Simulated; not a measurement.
# hypothetical Eu2Te3: which magnetic order is lowest, part 2 of 2

Aim: find out whether hypothetical Eu2Te3 carries moments, and which collinear order costs least.

Plane-wave spin-polarised DFT; first run at PBE with U = 6 eV on Eu f; each input names its own settings.

So far: Starting point; A first, coarse relaxation; Relaxing the structure.

In doubt: couplings from runs with rigid moments are approximate, which bears on exchange couplings and what follows from them.

## Step 4: Start 1: ferro ++

Level of this step: PBE with U = 6 eV on Eu f; plane-wave spin-polarised DFT, collinear, default PAW files, self-consistent single point.

The first start has every moment pointing the same way.

The input, input.yaml:

```yaml
crystal:
  lattice:
    - [5.66152479, 0.0, 0.0]
    - [-2.8307624, 4.90302429, 0.0]
    - [0.0, 0.0, 6.65353807]
  atoms:
    - { symbol: Eu, position: [0.66666667, 0.33333333, 0.78841063], spin: 7.0 }
    - { symbol: Eu, position: [0.33333333, 0.66666667, 0.21158937], spin: 7.0 }
    - { symbol: Te, position: [0.0, 0.0, 0.0] }
    - { symbol: Te, position: [0.66666667, 0.33333333, 0.29477589] }
    - { symbol: Te, position: [0.33333333, 0.66666667, 0.70522411] }
magnetization:
  spin_polarized: true
kpoints:
  mp_grid: { grid: [6, 6, 6] }
hamiltonian:
  xc: pbe
  hubbard: { sites: [{ species: Eu, l: f, u_eff: 6.0 }] }
scf:
  occupations: { method: fermi_dirac, width: 0.1 }
checkpoint:
  write: ground.run
  compress: false
  write_wavefunctions: false
  write_every: 100000
```

Run with:

```console
$ dft run input.yaml --threads 2 --pin off --max-ram 5120MiB --backend cpu --events-out ev --progress --plain --runs-dir out
```

Numbers of over 12 decimals in the logs are rounded to 6 here.

The log of the run:

```text
[...]
Crystal: 5 atoms, lattice volume = 184.693 Å³
Basis set: ecut = 420 eV, 3623 PW (Γ)
Bands: 58, of which v1, the nominal top of the filled ones, is band 41 counted from 1 (40 counted from 0)
Symmetry: 12 space group operations
[...]
k-points: 34 of 216
[...]
SCF iter   1: F=—  HF=-38473.914076 eV  |F-HF|=—  |Δ(HF+E_count)|=         —  Δρ=4.07e-2 (↑4.07e-2 ↓2.41e-2)  dr2=3.39e0  dr2_m=1.03e0  M=13.461 μB ∫|m|=14.074 μB  β_m=0.30  ethr=3.10e-3  ⟨swp⟩=6.1  Hψ=16014  notcnv=0  defer=13
[...]
SCF iter   1: F=—  HF=-38477.958644 eV  |F-HF|=—  |Δ(HF+E_count)|=         —  Δρ=4.42e-4 (↑4.42e-4 ↓7.83e-5)  dr2=4.03e-4  dr2_m=8.11e-5  M=13.691 μB ∫|m|=14.381 μB  ethr=8.61e-8  ⟨swp⟩=2.3  Hψ=33235  notcnv=0
iteration 1: the SCF starts in the orbital order of the open f shells that the search before it chose, by its bands or by converging an SCF in each of two, with that order's moments; no other order was found more than 0.2 meV higher (one found slightly lower counts as degenerate)
[...]
SCF iter   2: F=—  HF=-38477.959357 eV  |F-HF|=—  |Δ(HF+E_count)|=   7.13e-4  Δρ=8.78e-4 (↑8.78e-4 ↓1.75e-4)  dr2=2.20e-3  dr2_m=2.50e-4  M=13.701 μB ∫|m|=14.388 μB  β_m=0.30  ethr=8.61e-8  ⟨swp⟩=3.4  Hψ=9776  notcnv=0
[...]
SCF iter   8: F=-38477.958675 eV  HF=-38477.958675 eV  |F-HF|=4.48e-8  |Δ(HF+E_count)|=   1.77e-7  Δρ=2.61e-6 (↑2.35e-6 ↓2.61e-6)  dr2=4.83e-8  dr2_m=6.88e-9  M=13.680 μB ∫|m|=14.390 μB  ethr=1.22e-10  ⟨swp⟩=2.8  Hψ=7447  notcnv=0
SCF 1 converged in 8 iterations: F = -38477.958675 eV  dr2 = 4.83e-8
[...]
SCF converged after 17 iterations (9 of them in the search for the orbital order of the open f shells)
Magnetization: 13.6804 μB (47.8402 up, 34.1598 down)
Absolute magnetization: 14.3916 μB (∫|ρ↑−ρ↓|, with the PAW one-centre terms)
[...]
Per-site moments (μB) at R_I (Å): [(6.904305, 1.354822), (6.904305, 1.354822), (-0.127628, 1.468073), (-0.093841, 1.354822), (-0.093841, 1.354822)]
Free energy (F): -38477.958675 eV
[...]
Internal energy: -38477.776757 eV  (E = F + TS)
E sigma→0 (E₀):  -38477.867716 eV
Entropy (-TS):   -0.181918 eV (-36.384 meV/atom)
Fermi energy:    7.970379 eV
[...]
Occupation matrices written to <dir>
```

Run time: 58 s. Hardware: 2 threads of Arm Neoverse V2, shared host; peak memory 0.88 GiB.

Reading the cycles: dr2 is the Hartree energy of the density residual (eV), the measure of convergence; HF is the Harris–Foulkes estimate of the energy, which meets the free energy F at convergence.

Site moment by atom:

| atom | site moment (μB) |
| --- | --- |
| Eu1 | 6.90 |
| Eu2 | 6.90 |
| Te3 | -0.13 |
| Te4 | -0.09 |
| Te5 | -0.09 |

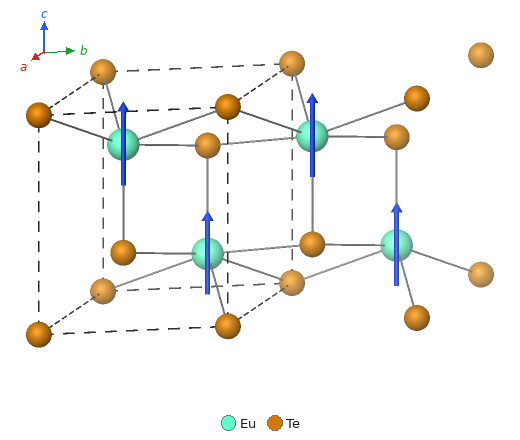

Site moment as arrows, the longest 6.90 μB. Up and down stand for the sign. Arrows give size and sign along the axis of quantisation, drawn up and down the page. Bonds to atoms that aren't drawn are left out. 1×2×1 cells are drawn. Some periodic images of atoms are drawn too.

The run ends ferromagnetic, with moments up to 6.90 μB.

## Step 5: Run 2 (antiferro +−)

Opposed moments come next; the k mesh has the same density, so that energies compare.

Changes to input.yaml since step 4:

```diff
@@ -7,3 +7,3 @@
     - { symbol: Eu, position: [0.66666667, 0.33333333, 0.78841063], spin: 7.0 }
-    - { symbol: Eu, position: [0.33333333, 0.66666667, 0.21158937], spin: 7.0 }
+    - { symbol: Eu, position: [0.33333333, 0.66666667, 0.21158937], spin: -7.0 }
     - { symbol: Te, position: [0.0, 0.0, 0.0] }
```

The log of the run:

```text
[...]
Crystal: 5 atoms, lattice volume = 184.693 Å³
Basis set: ecut = 420 eV, 3623 PW (Γ)
Bands: 58, of which v1, the nominal top of the filled ones, is band 41 counted from 1 (40 counted from 0)
Symmetry: 6 space group operations
[...]
k-points: 34 of 216 (time reversal used)
[...]
Starting magnetic order: antiferromagnet; an inversion exchanges its spin sublattices: spin-degenerate at every k-point
[...]
SCF iter   1: F=—  HF=-38473.926709 eV  |F-HF|=—  |Δ(HF+E_count)|=         —  Δρ=3.34e-2 (↑3.34e-2 ↓3.34e-2)  dr2=3.40e0  dr2_m=1.02e0  M=0.000 μB ∫|m|=13.948 μB  β_m=0.30  ethr=3.10e-3  ⟨swp⟩=5.4  Hψ=14956  notcnv=0  defer=26
[...]
SCF iter   9: F=-38477.960730 eV  HF=-38477.960730 eV  |F-HF|=2.61e-8  |Δ(HF+E_count)|=   2.18e-8  Δρ=1.87e-6 (↑9.47e-7 ↓1.87e-6)  dr2=3.22e-8  dr2_m=1.01e-9  M=0.000 μB ∫|m|=14.237 μB  ethr=1.22e-10  ⟨swp⟩=3.0  Hψ=7761  notcnv=0
SCF 1 converged in 9 iterations: F = -38477.960730 eV  dr2 = 3.22e-8
[...]
SCF converged after 18 iterations (9 of them in the search for the orbital order of the open f shells)
Magnetization: 0.0000 μB (41.0000 up, 41.0000 down)
Absolute magnetization: 14.2397 μB (∫|ρ↑−ρ↓|, with the PAW one-centre terms)
[...]
Per-site moments (μB) at R_I (Å): [(6.915456, 1.354822), (-6.915460, 1.354822), (1.5569296982657236e-5, 1.468073), (0.016891, 1.354822), (-0.016876, 1.354822)]
Free energy (F): -38477.960730 eV
[...]
Internal energy: -38477.779182 eV  (E = F + TS)
E sigma→0 (E₀):  -38477.869956 eV
Entropy (-TS):   -0.181548 eV (-36.310 meV/atom)
Fermi energy:    7.971004 eV
[...]
Occupation matrices written to <dir>
```

The job ended after 80 s (2 threads; peak memory 0.94 GiB; 2.6 min of CPU time).

Site moment by atom:

| atom | site moment (μB) |
| --- | --- |
| Eu1 | 6.92 |
| Eu2 | -6.92 |
| Te3 | 0.00 |
| Te4 | 0.02 |
| Te5 | -0.02 |

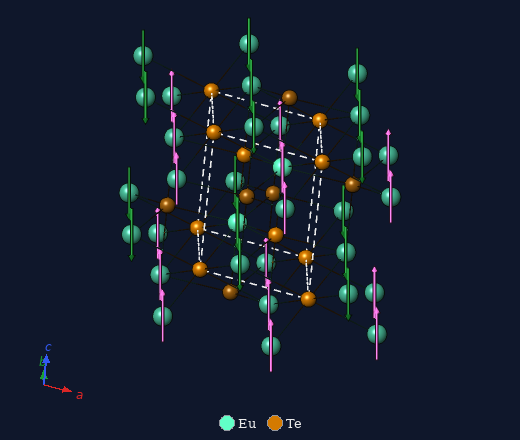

Site moment as arrows, the longest 6.92 μB. Up and down stand for the sign. Arrows give size and sign along the axis of quantisation, drawn up and down the page. The two directions have two colours. Some periodic images of atoms are drawn too.

The run ends antiferromagnetic, with moments up to 6.92 μB, 0.411 meV an atom below the first run in free energy.

## Step 6: Run 3 (antiferro q=(0,0,1/2) +−−+)

Wavevectors q are in fractions of the reciprocal vectors of the first cell as typed.

This order needs a doubled cell of 10 atoms.

input.yaml, the sections that differ from step 5:

```yaml
crystal:
  lattice:
    - [5.66152479, 0.0, 0.0]
    - [-2.8307624, 4.90302429, 0.0]
    - [0.0, 0.0, 13.30707614]
  atoms:
    - { symbol: Eu, position: [0.66666667, 0.33333333, 0.394205315], spin: 7.0 }
    - { symbol: Eu, position: [0.66666667, 0.33333333, 0.894205315], spin: -7.0 }
    - { symbol: Eu, position: [0.33333333, 0.66666667, 0.105794685], spin: -7.0 }
    - { symbol: Eu, position: [0.33333333, 0.66666667, 0.605794685], spin: 7.0 }
    - { symbol: Te, position: [0.0, 0.0, 0.0] }
    - { symbol: Te, position: [0.0, 0.0, 0.5] }
    - { symbol: Te, position: [0.66666667, 0.33333333, 0.147387945] }
    - { symbol: Te, position: [0.66666667, 0.33333333, 0.647387945] }
    - { symbol: Te, position: [0.33333333, 0.66666667, 0.352612055] }
    - { symbol: Te, position: [0.33333333, 0.66666667, 0.852612055] }
kpoints:
  mp_grid: { grid: [6, 6, 3] }
# magnetization, hamiltonian, scf, checkpoint: as in step 5
```

The log of the run:

```text
[...]
Crystal: 10 atoms, lattice volume = 369.386 Å³
Basis set: ecut = 420 eV, 7209 PW (Γ)
Bands: 116, of which v1, the nominal top of the filled ones, is band 82 counted from 1 (81 counted from 0)
Symmetry: 12 space group operations
[...]
k-points: 17 of 108
[...]
Free energy (F): -76955.929126 eV
[...]
Internal energy: -76955.561252 eV  (E = F + TS)
E sigma→0 (E₀):  -76955.745189 eV
Entropy (-TS):   -0.367874 eV (-36.787 meV/atom)
Fermi energy:    7.969565 eV
[...]
Occupation matrices written to <dir>
[key lines of the parts left out:]
SCF converged after 19 iterations (10 of them in the search for the orbital order of the open f shells)
Magnetization: 0.0001 μB (82.0000 up, 82.0000 down)
```

Elapsed: 2.6 min, on 2 threads; peak memory 1.6 GiB; 5.2 min of CPU time.

Site moment by atom:

| atom | site moment (μB) |
| --- | --- |
| Eu1 | 6.92 |
| Eu2 | -6.92 |
| Eu3 | -6.92 |
| Eu4 | 6.92 |
| Te5 | 0.11 |
| Te6 | -0.11 |
| Te7 | 0.05 |
| Te8 | -0.05 |
| Te9 | -0.05 |
| Te10 | 0.05 |

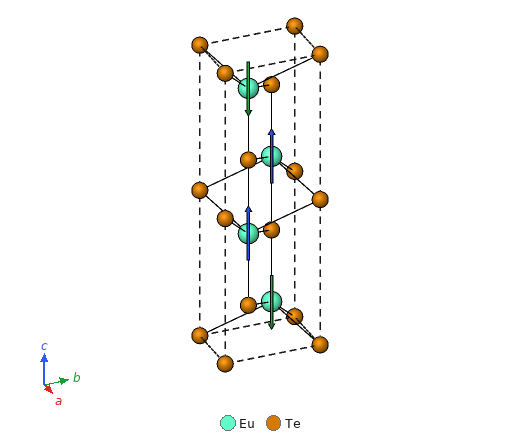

Site moment as arrows, the longest 6.92 μB. Up and down stand for the sign. Arrows give size and sign along the axis of quantisation, drawn up and down the page. The two directions have two colours. Bonds to atoms that aren't drawn are left out. Some periodic images of atoms are drawn too.

The run ends antiferromagnetic, with moments up to 6.92 μB, 1.18 meV an atom below the first run in free energy.

## Step 7: Run 4 (antiferro q=(0,1/2,0) +−+−)

The cell is doubled to 10 atoms to hold this order.

This run holds the same structure in another cell (b 5.662 → 11.323 Å, c 13.307 → 6.654 Å).

input.yaml, the sections that differ from step 6:

```yaml
crystal:
  lattice:
    - [5.66152479, 0.0, 0.0]
    - [-5.6615248, 9.80604858, 0.0]
    - [0.0, 0.0, 6.65353807]
  atoms:
    - { symbol: Eu, position: [0.66666667, 0.166666665, 0.78841063], spin: 7.0 }
    - { symbol: Eu, position: [0.66666667, 0.666666665, 0.78841063], spin: -7.0 }
    - { symbol: Eu, position: [0.33333333, 0.333333335, 0.21158937], spin: 7.0 }
    - { symbol: Eu, position: [0.33333333, 0.833333335, 0.21158937], spin: -7.0 }
    - { symbol: Te, position: [0.0, 0.0, 0.0] }
    - { symbol: Te, position: [0.0, 0.5, 0.0] }
    - { symbol: Te, position: [0.66666667, 0.166666665, 0.29477589] }
    - { symbol: Te, position: [0.66666667, 0.666666665, 0.29477589] }
    - { symbol: Te, position: [0.33333333, 0.333333335, 0.70522411] }
    - { symbol: Te, position: [0.33333333, 0.833333335, 0.70522411] }
kpoints:
  mp_grid: { grid: [6, 3, 6] }
# magnetization, hamiltonian, scf, checkpoint: as in step 6
```

The log of the run:

```text
Eu: projections on atomic orbitals take those of the free atom [Kr 4d10] 4f7 5s2 5p6 5d0 6s2, of charge +0.00 (hamiltonian.pseudopotentials.projection_atoms); the dataset's partial waves leave at most 1.0e-3 of an orbital's norm unspanned inside its sphere
Te: projections on atomic orbitals take those of the free atom [Kr] 4d10 5s2 5p4, of charge +0.00 (hamiltonian.pseudopotentials.projection_atoms); the dataset's partial waves leave at most 7.8e-6 of an orbital's norm unspanned inside its sphere
Engine: dft, aarch64-unknown-linux-gnu
Pseudopotentials: kind: paw
[...]
SCF iter   9: F=—  HF=-76955.922820 eV  |F-HF|=—  |Δ(HF+E_count)|=   1.74e-3  Δρ=2.49e-4 (↑1.10e-4 ↓2.49e-4)  dr2=3.77e-4  dr2_m=5.95e-5  M=0.001 μB ∫|m|=28.604 μB  β_m=0.79  ethr=1.13e-6  ⟨swp⟩=2.1  Hψ=17139  notcnv=0
SCF iter  10: F=—  HF=-76955.923593 eV  |F-HF|=—  |Δ(HF+E_count)|=   7.73e-4  Δρ=5.61e-5 (↑5.61e-5 ↓4.26e-5)  dr2=3.24e-5  dr2_m=1.61e-6  M=-0.000 μB ∫|m|=28.603 μB  β_m=0.90  ethr=2.30e-7  ⟨swp⟩=2.0  Hψ=15937  notcnv=0
Initial density: handed on by an earlier stage of this run
```

It took 4.3 min on 2 threads; peak memory 2.7 GiB.

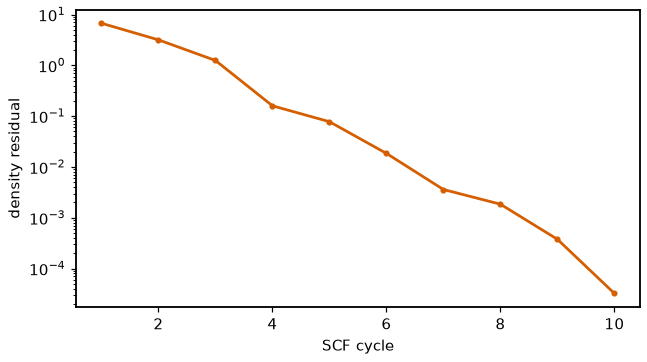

Residual by cycle in this run.

The run was cut off at its time limit.

After 10 cycles the residual stands at 3.2e-5.

## Step 8: Energies of the orders

Lowest of the starts tried; no proof of the ground state. Ranking, by row:

| typed order | final state | order kept | energy over the lowest (meV an atom) | energy (meV a magnetic atom) | largest moment (μB) | net moment (μB a cell) | atoms |
| --- | --- | --- | --- | --- | --- | --- | --- |
| antiferro q=(0,0,1/2) +--+ | antiferromagnetic | yes | 0 | 0 | 6.916 | 0 | 10 |
| antiferro +- | antiferromagnetic | yes | 0.767 | 1.917 | 6.915 | 0 | 5 |
| ferro ++ | ferromagnetic | yes | 1.178 | 2.944 | 6.904 | 13.68 | 5 |

## Step 9: Against a Heisenberg model

Couplings from a run on the lowest state (rigid moments), for some of the shells:

| pair | distance (Å) | mean J (meV) | range within the shell (meV) |
| --- | --- | --- | --- |
| Eu–Eu | 4.31 | 0.394 | 0 |
| Eu–Eu | 5.04 | -0.129 | 0 |
| Eu–Eu | 5.66 | -0.0143 | 0 |
| Eu–Eu | 6.65 | -0.461 | 0 |
| Eu–Eu | 7.12 | -0.262 | 0 |
| Eu–Eu | 7.58 | -0.0104 | 0 |
| Eu–Eu | 8.74 | -0.0106 | 0 |
| Eu–Eu | 9.09 | -0.0756 | 0 |

With E = −Σ J e·e over ordered pairs, summed pair by pair out to 11.51 Å, the orders cost (meV a magnetic atom):

| typed order | self-consistent | from the couplings |
| --- | --- | --- |
| antiferro q=(0,0,1/2) +--+ | 0.0 | 0.0 |
| antiferro +- | 1.9 | 2.0 |
| ferro ++ | 2.9 | 3.1 |

## Step 10: What came out

```json
{
  "lowest state found": "antiferromagnetic (typed antiferro q=(0,0,1/2) +−−+)",
  "largest site moment in that state": "6.92 μB",
  "net moment a cell in that state": "0 μB",
  "next state": "antiferromagnetic, 1.92 meV a magnetic atom higher"
}
```

In words: Of the runs that finished, the antiferromagnetic state from the start «antiferro q=(0,0,1/2) +−−+» lies lowest, with moments up to 6.92 μB, 1.9 meV a magnetic atom below the next, another antiferromagnetic state. The two lowest states lie so close that the mesh, the functional or spin–orbit coupling could swap them. The moments on Eu change by no more than 1 % between the orders, so they keep their size. A coupling run on the lowest state with moments reads a negative rotation (-3.4 meV a cell at q = (0.00, 0.33, 0.00) of its cell, a point of a coarse mesh), so another order, collinear or not, may lie lower; for orders in the ranking the self-consistent energies outweigh this reading. The couplings rank the orders as the self-consistent runs do; the largest miss is 0.177 meV, on an order at 2.94 meV. Not in the ranking, since the run did not finish: «antiferro q=(0,1/2,0) +−+−». These are free energies at a smearing of 0.1 eV. Over both relaxations the volume changed by +98.7 %. The shortest Eu–Eu distance went from 3.97 to 4.31 Å.

What this leaves open: Only free energies at a smearing of 0.1 eV are compared; with states at the Fermi level the differences shift at zero width. Only the starts of this study were tried; further patterns, canted and longer-period orders are not in the ranking. The 4f shell is half filled, so it carries no orbital moment to first order.

[Logs and program files are shortened in this print: banners, set-up blocks, solver, clock and traceback lines can be left out without a mark of their own.]

[Logs are printed without paths, hosts, clocks, repeated set-up lines and the standing remarks that a program may print on its own settings, such as how far it seeks lower states.]

[Hosts, paths, dates, database ids (printed as entryN), source tags and the programs' standing remarks are cut or masked in the printed files.]

[Where a cell is said to come from a database of computed structures, the database is the Materials Project.]
